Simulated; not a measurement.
# CaF3: magnetic order and moments

The task, for CaF3: make a base run at the listed cell, then find which magnetic order is lowest.

Method: DFT r2SCAN, scalar-relativistic, plane waves, PAW.

## Step 1: Starting point

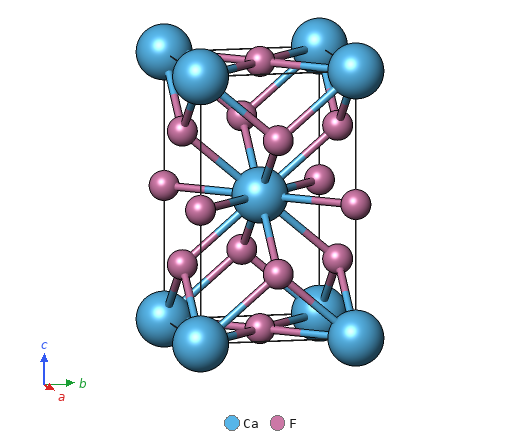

Start, viewed slightly off an axis; calcium blue, fluorine pink. Atoms on the faces are drawn again on the opposite ones. The cell drawn here is the conventional one.

As a file:

```
CELL_PARAMETERS angstrom
-1.89941 1.89941 3.22268
1.89941 -1.89941 3.22268
1.89941 1.89941 -3.22268
ATOMIC_POSITIONS crystal
Ca 0.00000 0.00000 0.00000
F 0.75000 0.25000 0.50000
F 0.25000 0.75000 0.50000
F 0.50000 0.50000 0.00000
```

Source of the structure: the Materials Project (structure only). It is taken as it stands there.

## Step 2: Probe: one point at the start

Contents of input.yaml:

```yaml
crystal:
  lattice:
    - [-1.899407, 1.899407, 3.222683]
    - [1.899407, -1.899407, 3.222683]
    - [1.899407, 1.899407, -3.222683]
  atoms:
    - { symbol: Ca, position: [0.0, 0.0, 0.0] }
    - { symbol: F, position: [0.75, 0.25, 0.5] }
    - { symbol: F, position: [0.25, 0.75, 0.5] }
    - { symbol: F, position: [0.5, 0.5, 0.0], spin: 1.0 }
basis:
  ecutwfc: 500
kpoints:
  mp_grid: { grid: [6, 6, 6] }
hamiltonian:
  xc: r2scan
scf:
  occupations: { method: gaussian, width: 0.1 }
output:
  forces: true
  stress: true
  eigenvalues: true
  populations: true
magnetization:
  spin_polarized: true
```

Launch:

```console
dft run input.yaml --threads 1 --pin off --max-ram 2560MiB --backend cpu --events-out ev --progress --plain --runs-dir out
```

The log of the run (excerpt; [...] marks lines left out):

```text
[...]
the search or the solves at the SCF's close seem to have found levels that the self-consistency loop had missed (the run counts 1). By its estimate they hold under 1e-12 electrons; where the run keeps them, the occupations were computed again with them
this state was not tested for a lower state beside it, because the mixer in use, unlike msr1, does not test its closes by its own steps (another_mixer; see scf.mixing.algorithm and scf.lower_state_search)
SCF converged after 17 iterations
Magnetization: 1.0000 μB (16.0000 up, 15.0000 down)
Absolute magnetization: 1.0824 μB (∫|ρ↑−ρ↓|, with the PAW one-centre terms)
[...]
  atom   4  F     -0.00000000     0.00000000    -0.00000000
[...]
--- Stress (GPa, compression-positive) ---
       -1.841809       0.000000       0.000000
        0.000000      -1.841809      -0.000000
        0.000000      -0.000000      -5.386919
  P = ⅓ Tr σ = -3.0235 GPa (-30.235 kbar)
--- Band table (eV; the first three rows and the last of 60) ---
  k-point 0 ↑: bands = ["-34.7113", "-19.7526", "-17.7252", "-17.3826", "-14.7717", "-14.7717", "-14.7561", "-0.8668", "0.6785", "0.6785", "1.0151", "1.0151", "1.4380", "2.4830", "3.0887", "3.0887", "12.0758", "12.9309", "12.9738", "13.5264"]
[...]
--- Löwdin populations: 4 sites ---
  site symbol       q [e]    m [muB]
     0     Ca      8.2612    -0.0080
     1      F      7.6461     0.1947
     2      F      7.6461     0.1947
     3      F      7.2868     0.6337
  spilling = 0.005156 (of n_electrons = 31.000000)
```

Wall time 23 s (1 thread of Intel Xeon at 2.50GHz (Skylake/Cascade Lake), shared host); peak memory 0.5 GiB.

Per atom:

```
atom  moment in the atom's sphere (μB)  Löwdin electrons
 Ca1                              0.00              8.26
  F2                              0.19              7.65
  F3                              0.19              7.65
  F4                              0.63              7.29
```

The Löwdin counts miss 0.16 of the 31 electrons, which the atomic orbitals do not span, so they are no charges.

Read-out: pressure -3.0 GPa, largest force 0.00 eV/Å, gap on this mesh none (metal). By this gap the next run takes a mesh of 16×16×16.

## Step 3: Base run on a denser mesh

Contents of input.yaml:

```yaml
crystal:
  lattice:
    - [-1.899407, 1.899407, 3.222683]
    - [1.899407, -1.899407, 3.222683]
    - [1.899407, 1.899407, -3.222683]
  atoms:
    - { symbol: Ca, position: [0.0, 0.0, 0.0] }
    - { symbol: F, position: [0.75, 0.25, 0.5], spin: 0.21 }
    - { symbol: F, position: [0.25, 0.75, 0.5], spin: 0.21 }
    - { symbol: F, position: [0.5, 0.5, 0.0], spin: 0.7 }
basis:
  ecutwfc: 500
kpoints:
  mp_grid: { grid: [16, 16, 16] }
hamiltonian:
  xc: r2scan
scf:
  occupations: { method: gaussian, width: 0.1 }
output:
  forces: true
  stress: true
  eigenvalues: true
  populations: true
magnetization:
  spin_polarized: true
```

Launch:

```console
dft run input.yaml --threads 1 --pin off --max-ram 2560MiB --backend cpu --events-out ev --progress --plain --runs-dir out
```

The log of the run (excerpt; [...] marks lines left out):

```text
Warning: RAYON_NUM_THREADS=1 ignored (pool sized by the plan → 1); use --threads N
[...]
Pseudopotentials: kind: paw
Pseudopotential: Ca, paw, valence charge 10, recommended cutoff 500 eV (meta_gga), Ca.paw
Pseudopotential: F, paw, valence charge 7, recommended cutoff 500 eV (meta_gga), F.paw
Functional definition: r2SCAN
[...]
Crystal: 4 atoms, lattice volume = 46.506 Å³
[...]
       -1.873236      -0.000000      -0.000000
       -0.000000      -1.873236       0.000000
        0.000000       0.000000      -5.336182
  P = ⅓ Tr σ = -3.0276 GPa (-30.276 kbar)
--- Band table (eV; the first three rows and the last of 698) ---
[... band rows left out ...]
[...]
--- Löwdin populations: 4 sites ---
  site symbol       q [e]    m [muB]
     0     Ca      8.2612    -0.0081
     1      F      7.6451     0.1960
     2      F      7.6451     0.1960
     3      F      7.2890     0.6313
  spilling = 0.005151 (of n_electrons = 31.000000)
```

It took 4.3 min on 1 thread of Intel Xeon at 2.50GHz (Skylake/Cascade Lake), shared host; peak memory 0.96 GiB.

By site:

```
atom  moment in the atom's sphere (μB)  Löwdin electrons
 Ca1                              0.00              8.26
  F2                              0.20              7.65
  F3                              0.20              7.65
  F4                              0.63              7.29
```

The Löwdin counts miss 0.16 of the 31 electrons, which the atomic orbitals do not span, so they are no charges.

Read-out: -1063.5106 eV/atom at zero smearing, pressure -3.03 GPa and no gap on the mesh. Site moments in spheres: F +0.20 (×2), F +0.63 μB; cell moment 1.00 μB. The log warns that the state wasn't tested for a lower one.

## Step 4: Start: no spin polarisation

Contents of input.yaml:

```yaml
crystal:
  lattice:
    - [-1.899407, 1.899407, 3.222683]
    - [1.899407, -1.899407, 3.222683]
    - [1.899407, 1.899407, -3.222683]
  atoms:
    - { symbol: Ca, position: [0.0, 0.0, 0.0] }
    - { symbol: F, position: [0.75, 0.25, 0.5] }
    - { symbol: F, position: [0.25, 0.75, 0.5] }
    - { symbol: F, position: [0.5, 0.5, 0.0] }
basis:
  ecutwfc: 500
kpoints:
  mp_grid: { grid: [16, 16, 16] }
hamiltonian:
  xc: r2scan
scf:
  occupations: { method: gaussian, width: 0.1 }
  lower_state_search: "off"
output:
  forces: true
  stress: true
  eigenvalues: true
```

Launch:

```console
dft run input.yaml --threads 1 --pin off --max-ram 2560MiB --backend cpu --events-out ev --progress --plain --runs-dir out
```

The log of the run (excerpt; [...] marks lines left out):

```text
Warning: RAYON_NUM_THREADS=1 ignored (pool sized by the plan → 1); use --threads N
[...]
[... 4 set-up lines as earlier in the session ...]
[...]
Crystal: 4 atoms, lattice volume = 46.506 Å³
[...]
--- Stress (GPa, compression-positive) ---
       -2.826486       0.000000       0.000000
        0.000000      -2.826486      -0.000000
        0.000000       0.000000      -3.835628
  P = ⅓ Tr σ = -3.1629 GPa (-31.629 kbar)
--- Band table (eV; the first three rows and the last of 349) ---
  k-point 0: bands = ["-34.8292", "-18.7631", "-17.5357", "-17.3147", "-14.8831", "-14.8831", "-14.8810", "0.8296", "0.9177", "0.9177", "1.2734", "1.4910", "1.4910", "3.0956", "3.1306", "3.1306", "12.0268", "12.8543", "13.0082", "13.4118"]
[...]
```

Wall time 76 s (1 thread of Intel Xeon at 2.50GHz (Skylake/Cascade Lake), shared host); peak memory 0.72 GiB.

This run gives -1063.4102 eV/atom at zero smearing, pressure -3.16 GPa and no gap on the mesh.

## Step 5: Magnetic start: ferromagnetic

input.yaml: that of step 4 with these lines changed.

```diff
@@ -9,3 +9,3 @@
     - { symbol: F, position: [0.25, 0.75, 0.5] }
-    - { symbol: F, position: [0.5, 0.5, 0.0] }
+    - { symbol: F, position: [0.5, 0.5, 0.0], spin: 1.0 }
 basis:
@@ -23 +23,4 @@
   eigenvalues: true
+  populations: true
+magnetization:
+  spin_polarized: true
```

Launch:

```console
dft run input.yaml --threads 1 --pin off --max-ram 2560MiB --backend cpu --events-out ev --progress --plain --runs-dir out
```

The log of the run:

```text
Warning: RAYON_NUM_THREADS=1 ignored (pool sized by the plan → 1); use --threads N
Engine: dft, x86_64-unknown-linux-gnu
[... 4 set-up lines as earlier in the session ...]
  parameter k0 = 0.174
  parameter k1 = 0.065
  parameter a1 = 4.9479
  exchange = r2scan_x(k0 = k0, k1 = k1, a1 = a1)
  correlation = r2scan_c
Crystal: 4 atoms, lattice volume = 46.506 Å³
Basis set: ecut = 500 eV, 1175 PW (Γ), exchange–correlation on 128×128×128 points (64 copies of the dense FFT grid, shifted against one another)
Bands: 20, of which v1, the nominal top of the filled ones, is band 16 counted from 1 (15 counted from 0)
Symmetry: 16 space group operations
Space group: I4/mmm (ITA 139), of the structure as read, at distance tolerance 3.6e-5 Å
Magnetic group: BNS 139.531 (UNI 1191), of the structure as read, at distance tolerance 3.6e-5 Å
k-points: 349 of 4096
Non-local potential: Ca, projectors of the file, l = 0: 3, l = 1: 2, l = 2: 2
Non-local potential: F, projectors of the file, l = 0: 2, l = 1: 2, l = 2: 1
PAW form: soft (Blöchl's): semilocal exchange-correlation on the pseudo side does not see the compensation charge
PAW frozen core: Ca, regenerated for the run's functional (the file was generated under x = pbe(κ = 0.804, μ = 0.2195149727645171), c = pbe(β = 0.06672455060314922))
PAW frozen core: F, regenerated for the run's functional (the file was generated under x = pbe(κ = 0.804, μ = 0.2195149727645171), c = pbe(β = 0.06672455060314922))
PAW one-centre angular grid: Ca, 302 points (default); XC on 160 Gauss nodes
PAW one-centre angular grid: F, 302 points (default); XC on 160 Gauss nodes
Initial density: superposition of atomic densities (chi_scale 0.1, normalization cell, long waves kept (reshape's long-wave potential 0.00 eV rms))
Starting moments: Σ|m| = 1 μB on 1 of 4 sites
Initial wavefunctions: pseudopotential atomic-orbital guess
Functional: x = r2scan, c = r2scan; τ floored in thin density (d = 2e-4 eV/Å³)
SCF iter   1: F=-4247.458722 eV  HF=-4257.246348 eV  |F-HF|=9.79e0  |Δ(HF+E_count)|=         —  Δρ=9.33e-2 (↑6.94e-2 ↓9.33e-2)  dr2=1.12e1  dr2_τ=7.58e-2  dr2_m=4.17e-1  M=1.000 μB ∫|m|=1.130 μB  β_m=0.30  ethr=3.10e-3  ⟨swp⟩=7.2  Hψ=83432  notcnv=0
preconditioner: auto → Kerker (q_TF=auto, 2.550 Å⁻¹)  [metal: Δε(μ)=0.011 eV  Ē_g=15.084 eV  σ=0.100 eV  W_gap=0.06  n_scr=14 (ndim 8)  ℏωp=29.3 eV  f_vac=0.000  D(μ)=1.12/eV (n_scr^D=10)]
spin=Collinear: Kerker preconditioning applied to the charge; magnetization (m = ρ↑ − ρ↓) channel mixes plain (no charge-response kernel on spin).
SCF iter   2: F=-4252.209417 eV  HF=-4255.307580 eV  |F-HF|=3.10e0  |Δ(HF+E_count)|=    1.94e0  Δρ=5.84e-2 (↑3.75e-2 ↓5.84e-2)  dr2=3.94e0  dr2_τ=3.29e-2  dr2_m=2.78e-1  M=1.000 μB ∫|m|=1.080 μB  β_m=0.30  ethr=3.10e-3  ⟨swp⟩=3.0  Hψ=34863  notcnv=0  κ⁻¹=1.0e0(r=1)
SCF iter   3: F=-4253.767022 eV  HF=-4254.293694 eV  |F-HF|=5.27e-1  |Δ(HF+E_count)|=    1.01e0  Δρ=3.53e-2 (↑2.30e-2 ↓3.53e-2)  dr2=9.22e-1  dr2_τ=2.37e-2  dr2_m=1.98e-1  M=1.000 μB ∫|m|=1.068 μB  β_m=0.30  ethr=3.10e-3  ⟨swp⟩=3.2  Hψ=35694  notcnv=0  defer=12  κ⁻¹=1.6e-2(r=2)
SCF iter   4: F=-4253.971826 eV  HF=-4254.048509 eV  |F-HF|=7.67e-2  |Δ(HF+E_count)|=   2.45e-1  Δρ=1.99e-2 (↑1.99e-2 ↓1.90e-2)  dr2=2.80e-1  dr2_τ=6.48e-3  dr2_m=1.10e-1  M=1.000 μB ∫|m|=1.067 μB  β_m=1.00  ethr=2.97e-3  ⟨swp⟩=3.0  Hψ=29829  notcnv=0  defer=12  κ⁻¹=1.5e-2(r=3)
SCF iter   5: F=-4254.003413 eV  HF=-4254.007568 eV  |F-HF|=4.15e-3  |Δ(HF+E_count)|=   4.09e-2  Δρ=1.07e-2 (↑1.07e-2 ↓9.17e-3)  dr2=1.17e-1  dr2_τ=3.68e-3  dr2_m=3.91e-3  M=1.000 μB ∫|m|=1.077 μB  β_m=1.00  ethr=9.05e-4  ⟨swp⟩=3.5  Hψ=34637  notcnv=0  defer=12  κ⁻¹=1.7e-3(r=4)
SCF iter   6: F=-4254.009204 eV  HF=-4254.021072 eV  |F-HF|=1.19e-2  |Δ(HF+E_count)|=   1.35e-2  Δρ=1.30e-2 (↑3.90e-3 ↓1.30e-2)  dr2=6.67e-2  dr2_τ=2.36e-3  dr2_m=1.31e-2  M=1.000 μB ∫|m|=1.080 μB  β_m=0.30  ethr=3.78e-4  ⟨swp⟩=2.5  Hψ=31025  notcnv=0  defer=153  κ⁻¹=1.5e-4(r=5)
SCF iter   7: F=-4254.032931 eV  HF=-4254.036844 eV  |F-HF|=3.91e-3  |Δ(HF+E_count)|=   1.58e-2  Δρ=3.45e-3 (↑3.45e-3 ↓3.31e-3)  dr2=1.89e-2  dr2_τ=9.70e-4  dr2_m=1.75e-4  M=1.000 μB ∫|m|=1.080 μB  β_m=1.00  ethr=2.15e-4  ⟨swp⟩=2.4  Hψ=30452  notcnv=0  defer=152  κ⁻¹=2.3e-5(r=6)
SCF iter   8: F=-4254.043769 eV  HF=-4254.036938 eV  |F-HF|=6.83e-3  |Δ(HF+E_count)|=   9.46e-5  Δρ=1.70e-3 (↑1.70e-3 ↓1.45e-3)  dr2=4.23e-4  dr2_τ=1.40e-4  dr2_m=8.50e-4  M=1.000 μB ∫|m|=1.080 μB  β_m=0.30  ethr=6.10e-5  ⟨swp⟩=2.2  Hψ=29524  notcnv=0  defer=94  κ⁻¹=5.9e-6(r=7)
SCF iter   9: F=-4254.043672 eV  HF=-4254.041220 eV  |F-HF|=2.45e-3  |Δ(HF+E_count)|=   4.28e-3  Δρ=2.59e-3 (↑9.66e-4 ↓2.59e-3)  dr2=1.34e-3  dr2_τ=4.24e-5  dr2_m=1.26e-3  M=1.000 μB ∫|m|=1.080 μB  β_m=0.30  ethr=1.36e-6  ⟨swp⟩=2.0  Hψ=28091  notcnv=0  defer=67  κ⁻¹=2.5e-6(r=8)
SCF iter  10: F=-4254.044368 eV  HF=-4254.042868 eV  |F-HF|=1.50e-3  |Δ(HF+E_count)|=   1.65e-3  Δρ=1.64e-3 (↑8.04e-4 ↓1.64e-3)  dr2=3.64e-4  dr2_τ=1.64e-5  dr2_m=6.23e-4  M=1.000 μB ∫|m|=1.080 μB  β_m=0.30  ethr=1.36e-6  ⟨swp⟩=2.0  Hψ=26000  notcnv=0  defer=61  κ⁻¹=7.7e-8(r=8)
SCF iter  11: F=-4254.044612 eV  HF=-4254.043728 eV  |F-HF|=8.85e-4  |Δ(HF+E_count)|=   8.59e-4  Δρ=8.15e-4 (↑8.15e-4 ↓6.87e-4)  dr2=3.14e-5  dr2_τ=8.41e-6  dr2_m=2.34e-4  M=1.000 μB ∫|m|=1.080 μB  β_m=0.30  ethr=1.18e-6  ⟨swp⟩=2.3  Hψ=26453  notcnv=0  defer=61  κ⁻¹=1.4e-7(r=8)
SCF iter  12: F=-4254.044694 eV  HF=-4254.044194 eV  |F-HF|=4.99e-4  |Δ(HF+E_count)|=   4.67e-4  Δρ=7.32e-4 (↑6.17e-4 ↓7.32e-4)  dr2=7.48e-6  dr2_τ=5.45e-6  dr2_m=1.93e-4  M=1.000 μB ∫|m|=1.080 μB  β_m=1.20  ethr=1.01e-7  ⟨swp⟩=2.0  Hψ=24890  notcnv=0  defer=55
Mixer restart at iter 12: flushing history
spin-set hold released at iteration 12 (site moments contracting): the magnetisation degrees of freedom join the quasi-Newton model from the next iteration; the mixer history was flushed
SCF iter  13: F=-4254.044651 eV  HF=-4254.044447 eV  |F-HF|=2.04e-4  |Δ(HF+E_count)|=   2.52e-4  Δρ=6.22e-4 (↑8.65e-5 ↓6.22e-4)  dr2=1.83e-4  dr2_τ=4.33e-6  dr2_m=3.62e-5  M=1.000 μB ∫|m|=1.080 μB  β_m=1.20  ethr=2.41e-8  ⟨swp⟩=2.0  Hψ=24215  notcnv=0  defer=55  κ⁻¹=1.0e0(r=1)
SCF iter  14: F=-4254.044680 eV  HF=-4254.044513 eV  |F-HF|=1.67e-4  |Δ(HF+E_count)|=   6.64e-5  Δρ=4.64e-4 (↑1.44e-4 ↓4.64e-4)  dr2=1.47e-4  dr2_τ=1.61e-6  dr2_m=1.38e-5  M=1.000 μB ∫|m|=1.080 μB  β_m=1.20  ethr=2.41e-8  ⟨swp⟩=2.0  Hψ=22450  notcnv=0  defer=53  κ⁻¹=4.7e-2(r=2)
SCF iter  15: F=-4254.044781 eV  HF=-4254.044680 eV  |F-HF|=1.01e-4  |Δ(HF+E_count)|=   1.67e-4  Δρ=1.09e-4 (↑1.09e-4 ↓7.27e-5)  dr2=1.08e-5  dr2_τ=2.23e-7  dr2_m=6.62e-7  M=1.000 μB ∫|m|=1.081 μB  β_m=1.20  ethr=2.41e-8  ⟨swp⟩=2.1  Hψ=24420  notcnv=0  defer=53  κ⁻¹=3.9e-3(r=3)
SCF iter  16: F=-4254.044789 eV  HF=-4254.044749 eV  |F-HF|=3.97e-5  |Δ(HF+E_count)|=   6.85e-5  Δρ=7.00e-5 (↑5.92e-5 ↓7.00e-5)  dr2=7.02e-6  dr2_τ=9.39e-8  dr2_m=6.02e-7  M=1.000 μB ∫|m|=1.081 μB  β_m=1.20  ethr=2.41e-8  ⟨swp⟩=2.0  Hψ=24262  notcnv=0  defer=50  κ⁻¹=2.2e-3(r=4)
SCF iter  17: F=-4254.044794 eV  HF=-4254.044795 eV  |F-HF|=1.04e-6  |Δ(HF+E_count)|=   4.61e-5  Δρ=3.54e-5 (↑2.75e-5 ↓3.54e-5)  dr2=2.03e-6  dr2_τ=3.65e-8  dr2_m=1.55e-7  M=1.000 μB ∫|m|=1.081 μB  β_m=1.20  ethr=2.27e-8  ⟨swp⟩=2.0  Hψ=24502  notcnv=0  defer=50  κ⁻¹=8.5e-4(r=5)
SCF iter  18: F=-4254.044794 eV  HF=-4254.044785 eV  |F-HF|=9.05e-6  |Δ(HF+E_count)|=   1.04e-5  Δρ=3.80e-5 (↑2.50e-5 ↓3.80e-5)  dr2=4.99e-7  dr2_τ=1.66e-8  dr2_m=8.90e-8  M=1.000 μB ∫|m|=1.081 μB  β_m=1.20  ethr=6.56e-9  ⟨swp⟩=2.0  Hψ=24073  notcnv=0  defer=50  κ⁻¹=3.1e-4(r=6)
SCF iter  19: F=-4254.044795 eV  HF=-4254.044794 eV  |F-HF|=5.19e-7  |Δ(HF+E_count)|=   9.83e-6  Δρ=2.16e-5 (↑8.56e-6 ↓2.16e-5)  dr2=2.13e-7  dr2_τ=4.19e-9  dr2_m=3.28e-8  M=1.000 μB ∫|m|=1.081 μB  β_m=1.20  ethr=1.61e-9  ⟨swp⟩=2.0  Hψ=24788  notcnv=0  defer=50  κ⁻¹=9.4e-5(r=7)
SCF iter  20: F=-4254.044795 eV  HF=-4254.044795 eV  |F-HF|=3.32e-7  |Δ(HF+E_count)|=   2.61e-7  Δρ=6.24e-6 (↑4.95e-6 ↓6.24e-6)  dr2=2.20e-8  dr2_τ=9.97e-10  dr2_m=2.29e-9  M=1.000 μB ∫|m|=1.081 μB  β_m=1.20  ethr=3.23e-10  ⟨swp⟩=5.9  Hψ=64224  notcnv=0  κ⁻¹=1.1e-5(r=8)
SCF iter  21: F=-4254.044795 eV  HF=-4254.044795 eV  |F-HF|=1.88e-8  |Δ(HF+E_count)|=   3.70e-7  Δρ=1.93e-6 (↑1.92e-6 ↓1.93e-6)  dr2=3.48e-9  dr2_τ=1.21e-10  dr2_m=5.74e-11  M=1.000 μB ∫|m|=1.081 μB  ethr=7.09e-11  ⟨swp⟩=4.5  Hψ=49184  notcnv=0
SCF 1 converged in 21 iterations: F = -4254.044795 eV  dr2 = 3.48e-9
this state was not tested for a lower state beside it, because the mixer in use, unlike msr1, does not test its closes by its own steps (another_mixer; see scf.mixing.algorithm and scf.lower_state_search)
SCF converged after 21 iterations
Magnetization: 1.0000 μB (16.0000 up, 15.0000 down)
Absolute magnetization: 1.0825 μB (∫|ρ↑−ρ↓|, with the PAW one-centre terms)
Spin contamination: 0.0037 ħ² per cell (⟨S²⟩ above its minimum at these occupations)
Per-site moments (μB) at R_I (Å): [(-0.003950472871756415, 1.0274619341492346), (0.19605454610188092, 1.0274619341492346), (0.196054546101881, 1.0274619341492346), (0.6305178627284247, 1.0274619341492346)]
Free energy (F): -4254.044795 eV
Harris-Foulkes:  -4254.044795 eV  (|F-HF|=1.88e-8)
Internal energy: -4254.040200 eV  (E = F + TS)
E sigma→0 (E₀):  -4254.042498 eV
Entropy (-TS):   -0.004595 eV (-1.149 meV/atom)
Fermi energy:    3.611137 eV
--- Per-component energies (eV) ---
  E_band       = -236.919085
  E_kinetic    = 896.442896
  E_local      = -2057.535303  (includes V_loc(G=0)·N_el)
  E_nonlocal   = 282.130893
  E_hartree    = 706.662399
  E_xc         = -373.729098
  E_vxc        = -541.212879  (∫ρ·V_xc dr)
  E_paw        = -1471.257563  (= ΣΔE_a)
  E_vpaw       = -267.250496  (= ΣTr[D̂ρ^β])
  E_aug_tail   = 0.003114  (compensation charges beyond the density's cutoff)
  E_vtau       = 37.177202  (kinetic-family band-sum trace: ∫τ·v_τ [+ j·A + Jᵃ·Aᵃ] dr)
  E_ewald      = -2236.442699
  E_core_change = -0.314840  (= ΣΔE_core)
  E_smearing   = -0.004595  (= −TS)
  E_closure    = 0.000000  (closes the sum)
  Σ components = -4254.044795   (vs F -4254.044795, Δ=0.00e0)
--- Forces (eV/Å), atoms counted from 1 ---
  atom   1  Ca    -0.00000000     0.00000000     0.00000000
  atom   2  F     -0.00000000    -0.00000000     0.00000000
  atom   3  F      0.00000000     0.00000000     0.00000000
  atom   4  F     -0.00000000     0.00000000     0.00000000
  max |Σ_I F_I| component: 1.73e-18 eV/Å
--- Stress (GPa, compression-positive) ---
       -1.872832       0.000000       0.000000
        0.000000      -1.872832       0.000000
        0.000000       0.000000      -5.336418
  P = ⅓ Tr σ = -3.0274 GPa (-30.274 kbar)
--- Band table (eV; the first three rows and the last of 698) ---
  k-point 0 ↑: bands = ["-34.7127", "-19.7387", "-17.7295", "-17.3908", "-14.7731", "-14.7731", "-14.7579", "-0.8476", "0.6899", "0.6899", "1.0076", "1.0076", "1.4331", "2.4810", "3.0817", "3.0817", "12.0753", "12.9302", "12.9731", "13.5246"]
  k-point 1 ↑: bands = ["-34.7117", "-19.7352", "-17.7344", "-17.4031", "-14.7774", "-14.7607", "-14.7590", "-0.8739", "0.5998", "0.6662", "1.0535", "1.0762", "1.5457", "2.4656", "2.9792", "3.0794", "12.1507", "12.9771", "13.1088", "13.5449"]
  k-point 2 ↑: bands = ["-34.7087", "-19.7232", "-17.7500", "-17.4379", "-14.7896", "-14.7619", "-14.7264", "-0.9395", "0.4239", "0.6099", "1.1752", "1.2749", "1.7856", "2.4208", "2.6980", "3.0725", "12.3372", "13.0978", "13.5135", "13.6041"]
  k-point 348 ↓: bands = ["-34.7022", "-17.9456", "-17.8371", "-17.0303", "-14.8125", "-14.8125", "-14.3034", "0.4847", "0.4847", "1.4291", "2.7884", "2.8693", "2.8693", "3.0271", "3.2415", "3.2415", "12.0053", "12.4632", "13.2866", "13.7712"]
--- Löwdin populations: 4 sites ---
  site symbol       q [e]    m [muB]
     0     Ca      8.2612    -0.0081
     1      F      7.6451     0.1960
     2      F      7.6451     0.1960
     3      F      7.2890     0.6313
  spilling = 0.005152 (of n_electrons = 31.000000)
```

It took 4.6 min on 1 thread of Intel Xeon at 2.50GHz (Skylake/Cascade Lake), shared host; peak memory 0.95 GiB.

Result: -1063.5106 eV/atom at zero smearing, pressure -3.03 GPa and no gap on the mesh. Site moments in spheres: F +0.20 (×2), F +0.63 μB; cell moment 1.00 μB. The log warns that the state wasn't tested for a lower one.

(Continued in part 2 of 3.)
